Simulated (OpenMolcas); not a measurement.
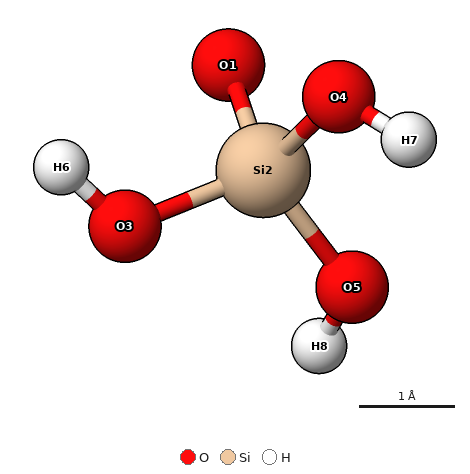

*The structure as given in the input (ball-and-stick view, seen at a tilt; atoms are numbered from 1 in the order of the input).*

**Run report: SiH3O4 (charge +1), single-point calculation (part 1 of 2)**

System: SiH3O4, charge +1.
Method: revPBE/6-31G*, RKS (OpenMolcas 26.06).

The geometry is that of the parent species in another charge or spin state. The geometry comes from this level: PBE0-D4/def2-TZVP.

### Input file
```
&GATEWAY
  BasLib=$CurrDir
  Coord
  8
  angstrom
  O       -1.417600       0.247800       1.193000
  Si      -0.195800       0.058700       0.091000
  O        1.117100      -0.067300       1.049800
  O       -0.249900       1.339100      -0.902700
  O       -0.266300      -1.263500      -0.849700
  H        1.271400       0.633000       1.686700
  H       -0.094000       1.173100      -1.833800
  H       -0.165000      -2.120800      -0.434300
  Basis=6-31Gs
  Group=NoSym

&SEWARD
  GridInput
  Grid=UltraFine
  End of Grid

&SCF
  Charge=1
  KSDFT=revPBE
  Thresholds=1e-10 1e-07 1e-07 1e-05
  PrOrbitals=1 2
```

Command:
```bash
export MOLCAS_MEM=1860
pymolcas test.inp > test.log
```

### The program's output
```
--- Start Module: gateway ---

                                              &GATEWAY

                       available to each process: 1.9 GB of memory, 1 thread

 Basis Set     1 Label: O.6-31GS
 Basis set is read from library:.
 basistype.tbl is not found

 Basis Set     2 Label: SI.6-31GS
 Basis set is read from library:.
 basistype.tbl is not found

 Basis Set     3 Label: O.6-31GS
 Basis set is read from library:.
 basistype.tbl is not found

 Basis Set     4 Label: H.6-31GS
 Basis set is read from library:.
 basistype.tbl is not found

++    Symmetry information:
      ---------------------

                    Character Table for C1

                             E
                    a        1  x, y, xy, Rz, z, xz, Ry, yz, Rx, I
--

++    Basis set information:
      ----------------------

      Basis set label: O.6-31GS.........

      Electronic valence basis set:
      ------------------
      Associated Effective Charge   8.000000 au
      Associated Actual Charge      8.000000 au
      Nuclear Model: Point charge

      Shell  nPrim  nBasis  Cartesian Spherical Contaminant
         s      10       3        X
         p       4       2        X
         d       1       1                 X

      Basis set label: SI.6-31GS.........

      Electronic valence basis set:
      ------------------
      Associated Effective Charge  14.000000 au
      Associated Actual Charge     14.000000 au
      Nuclear Model: Point charge

      Shell  nPrim  nBasis  Cartesian Spherical Contaminant
         s      16       4        X
         p      10       3        X
         d       1       1                 X

      Basis set label: O.6-31GS.........

      Electronic valence basis set:
      ------------------
      Associated Effective Charge   8.000000 au
      Associated Actual Charge      8.000000 au
      Nuclear Model: Point charge

      Shell  nPrim  nBasis  Cartesian Spherical Contaminant
         s      10       3        X
         p       4       2        X
         d       1       1                 X

      Basis set label: H.6-31GS.........

      Electronic valence basis set:
      ------------------
      Associated Effective Charge   1.000000 au
      Associated Actual Charge      1.000000 au
      Nuclear Model: Point charge

      Shell  nPrim  nBasis  Cartesian Spherical Contaminant
         s       4       2        X
--

++    Molecular structure info:
      -------------------------

                    ************************************************
                    **** Cartesian Coordinates / bohr, angstrom ****
                    ************************************************

     Center  Label                x              y              z                     x              y              z
        1      O1              -2.678876       0.468274       2.254443             -1.417600       0.247800       1.193000
        2      SI2             -0.370008       0.110927       0.171965             -0.195800       0.058700       0.091000
        3      O3               2.111013      -0.127179       1.983834              1.117100      -0.067300       1.049800
        4      O4              -0.472243       2.530532      -1.705856             -0.249900       1.339100      -0.902700
        5      O5              -0.503234      -2.387669      -1.605700             -0.266300      -1.263500      -0.849700
        6      H6               2.402598       1.196197       3.187401              1.271400       0.633000       1.686700
        7      H7              -0.177634       2.216838      -3.465380             -0.094000       1.173100      -1.833800
        8      H8              -0.311805      -4.007731      -0.820708             -0.165000      -2.120800      -0.434300

                    ***************************************
                    *    InterNuclear Distances / bohr    *
                    ***************************************

               1 O1            2 SI2           3 O3            4 O4            5 O5            6 H6
    1 O1       0.000000
    2 SI2      3.129741        0.000000
    3 O3       4.834338        3.081401        0.000000
    4 O4       4.980573        3.064499        5.229766        0.000000
    5 O5       5.271673        3.069336        4.982857        4.919319        0.000000
    6 H6       5.217438        4.237689        1.812434        5.830019        6.652952        0.000000
    7 H7       6.483059        4.207392        6.358164        1.811387        4.976535        7.208245
    8 H8       5.924036        4.236996        5.366022        6.599857        1.810376        7.107305

               7 H7            8 H8
    7 H7       0.000000
    8 H8       6.764433        0.000000

                    *******************************************
                    *    InterNuclear Distances / angstrom    *
                    *******************************************

               1 O1            2 SI2           3 O3            4 O4            5 O5            6 H6
    1 O1       0.000000
    2 SI2      1.656188        0.000000
    3 O3       2.558222        1.630607        0.000000
    4 O4       2.635606        1.621663        2.767473        0.000000
    5 O5       2.789649        1.624223        2.636814        2.603191        0.000000
    6 H6       2.760949        2.242489        0.959099        3.085113        3.520591        0.000000
    7 H7       3.430687        2.226456        3.364596        0.958545        2.633469        3.814439
    8 H8       3.134865        2.242122        2.839577        3.492494        0.958009        3.761024

               7 H7            8 H8
    7 H7       0.000000
    8 H8       3.579584        0.000000
--

            Nuclear Potential Energy            257.36416310 au

--- Stop Module: gateway /rc=_RC_ALL_IS_WELL_ ---

--- Start Module: seward ---

                                              &SEWARD

                       available to each process: 1.9 GB of memory, 1 thread

               SEWARD will generate:
                  Multipole Moment integrals up to order  2
                  Kinetic Energy integrals
                  Nuclear Attraction integrals (point charge)
                  One-Electron Hamiltonian integrals
                  Velocity integrals
                  Orbital angular momentum around ( -0.3486   0.1079   0.1951 )
                  Velocity quadrupole around ( -0.3486   0.1079   0.1951 )
                  Two-Electron Repulsion integrals

                   Integrals are discarded if absolute value <: 1.00E-14
                   Integral cutoff threshold is set to       <: 1.00E-16

            Nuclear Potential Energy            257.36416310 au

      Basis set specifications :
      Symmetry species         a
      Basis functions           80

--- Stop Module: seward /rc=_RC_ALL_IS_WELL_ ---
--- Module seward spent 3 seconds ---

--- Start Module: scf ---

                                                &SCF

                       available to each process: 1.9 GB of memory, 1 thread

 ###############################################################################
 ###     Minimized-density-differences option turned off!                    ###
 ###############################################################################
++    Input section:
      --------------

      Header of the integral files:

      Cartesian coordinates in angstrom:
      -----------------------------------------------------
      No.  Label        X            Y            Z
      -----------------------------------------------------
       1   O1        -1.41760000   0.24780000   1.19300000
       2   SI2       -0.19580000   0.05870000   0.09100000
       3   O3         1.11710000  -0.06730000   1.04980000
       4   O4        -0.24990000   1.33910000  -0.90270000
       5   O5        -0.26630000  -1.26350000  -0.84970000
       6   H6         1.27140000   0.63300000   1.68670000
       7   H7        -0.09400000   1.17310000  -1.83380000
       8   H8        -0.16500000  -2.12080000  -0.43430000
      -----------------------------------------------------
      Nuclear repulsion energy =  257.36416310
--

++    Orbital specifications:
      -----------------------

      Symmetry species               1
                                     a
      Frozen orbitals                0
      Aufbau                        24
      Start temperature = 0.500
      End temperature   = 0.010
      Temperature Factor= 0.460
      Deleted orbitals               0
      Total number of orbitals      80
      Number of basis functions     80
--

      Molecular charge                           1.000

      Numerical integration parameters
      --------------------------------
      Radial quadrature type:                         MHL
      Size of radial grid:                            99
      Lebedev angular grid:                           41
      Angular grid pruned with the crowding factor:  1.00E+10
                                 and fading factor:  1.00E+01
      Screening threshold for integral computation:   1.00E-11
      Radial quadrature accuracy:                     1.00E-25
      Maximum batch size:                             128
      AO values are stored on disk
      The same grid will be used for all iterations.

      DFT functional specifications
      -----------------------------
      Using Libxc version: 6.2.2
      Please cite the following reference:
      S. Lehtola, C. Steigemann, M. J.T. Oliveira, and M. A.L. Marques.,  SoftwareX 7, 1–5 (2018) doi:10.1016/j.softx.2017.11.002

      * Revised PBE from Zhang & Yang
        - Y. Zhang and W. Yang.,  Phys. Rev. Lett. 80, 890 (1998) doi:10.1103/PhysRevLett.80.890
      * Perdew, Burke & Ernzerhof
        - J. P. Perdew, K. Burke, and M. Ernzerhof.,  Phys. Rev. Lett. 77, 3865 (1996) doi:10.1103/PhysRevLett.77.3865
        - J. P. Perdew, K. Burke, and M. Ernzerhof.,  Phys. Rev. Lett. 78, 1396 (1997) doi:10.1103/PhysRevLett.78.1396

++    Optimization specifications:
      ----------------------------

      SCF Algorithm: Conventional
      D(i)-D(i-1) density differences are used
      Number of density matrices in core                 5
      Maximum number of NDDO SCF iterations            400
      Maximum number of HF SCF iterations              400
      Threshold for SCF energy change             1.00E-10
      Threshold for density matrix                1.00E-07
      Threshold for Fock matrix                   1.00E-07
      Threshold for linear dependence             1.00E-09
      Threshold at which DIIS is turned on        1.50E-01
      Maximum depth in the DIIS procedure                5
      Maximum depth in the BFGS Hessian update          30
      Threshold at which QNR/C2DIIS is turned on  7.50E-02
      Threshold for Norm(delta) (QNR/C2DIIS)      1.00E-05
      All orbitals punched on: SCFORB
--

      Input vectors read from INPORB
      Orbital file label: *Guess orbitals

++ Convergence information
                                   REVPBE     iterations: Energy and convergence statistics

Iter     Tot. REVPBE     One-elec.       Two-elec.     Energy      Max Dij or  Max Fij      DNorm      TNorm      AccCon     Time
         Energy          Energy          Energy        Change      Delta Norm                                                in Sec.
   1  -587.028476116 -1359.000339776   514.607700562   0.00E+00    1.56E-01*   5.93E-01*    9.89E+00   1.82E+02   None         2.
   2  -588.802180174 -1371.592151711   525.425808438  -1.77E+00*   1.16E-01*   7.77E-02*    5.78E+00   1.84E+02   EDIIS        1.
   3  -590.862033231 -1365.841294099   517.615097769  -2.06E+00*   2.00E-01*   1.04E-01*    3.69E+00   1.83E+02   EDIIS        1.
   4  -590.309685674 -1377.592367061   529.918518288   5.52E-01*   1.79E-01*   1.41E-01*    2.83E+00   1.85E+02   EDIIS        1.
   5  -590.889840005 -1376.075490667   527.821487563  -5.80E-01*   1.22E-01*   7.90E-02*    2.02E+00   1.85E+02   EDIIS        1.
   6  -590.893696018 -1369.330550302   521.072691185  -3.86E-03*   1.09E-01*   7.25E-02*    1.85E+00   1.84E+02   EDIIS        1.
   7  -590.554349485 -1371.652691812   523.734179229   3.39E-01*   2.42E-01*   4.70E-02*    1.87E+00   1.84E+02   EDIIS        1.
   8  -590.913585797 -1373.192463772   524.914714877  -3.59E-01*   9.71E-02*   5.49E-02*    1.79E+00   1.84E+02   EDIIS        1.
   9  -591.544499018 -1373.219037341   524.310375224  -6.31E-01*   1.76E-01*   1.76E-02*    1.61E+00   1.84E+02   EDIIS        1.
  10  -591.661625998 -1373.528313873   524.502524777  -1.17E-01*   1.09E-01*   2.37E-02*    2.11E+00   1.84E+02   EDIIS        1.
  11  -591.168882255 -1372.659170227   524.126124873   4.93E-01*   4.62E-01*   1.25E-02*    2.33E+00   1.84E+02   EDIIS        1.
  12  -591.627966814 -1372.732417526   523.740287613  -4.59E-01*   1.15E-01*   9.24E-03*    1.77E+00   1.84E+02   EDIIS        1.
  13  -591.486927350 -1372.978611926   524.127521478   1.41E-01*   3.62E-01*   1.21E-02*    1.93E+00   1.84E+02   EDIIS        2.
  14  -591.560563460 -1372.899301418   523.974574860  -7.36E-02*   2.27E-01*   1.50E-02*    1.62E+00   1.84E+02   EDIIS        2.
  15  -591.533247193 -1373.228520570   524.331110279   2.73E-02*   2.94E-01*   2.19E-02*    1.88E+00   1.84E+02   EDIIS        1.
  16  -591.535136094 -1373.573336773   524.674037581  -1.89E-03*   2.81E-01*   1.33E-02*    2.28E+00   1.84E+02   EDIIS        1.

       Fermi aufbau procedure completed!
      nOcc=   24
```

The OpenMolcas run behind this (8 atoms in its input) took 1.8 min (wall time) on one thread of AMD EPYC 7R43 (Zen 3). The host was shared with other jobs.
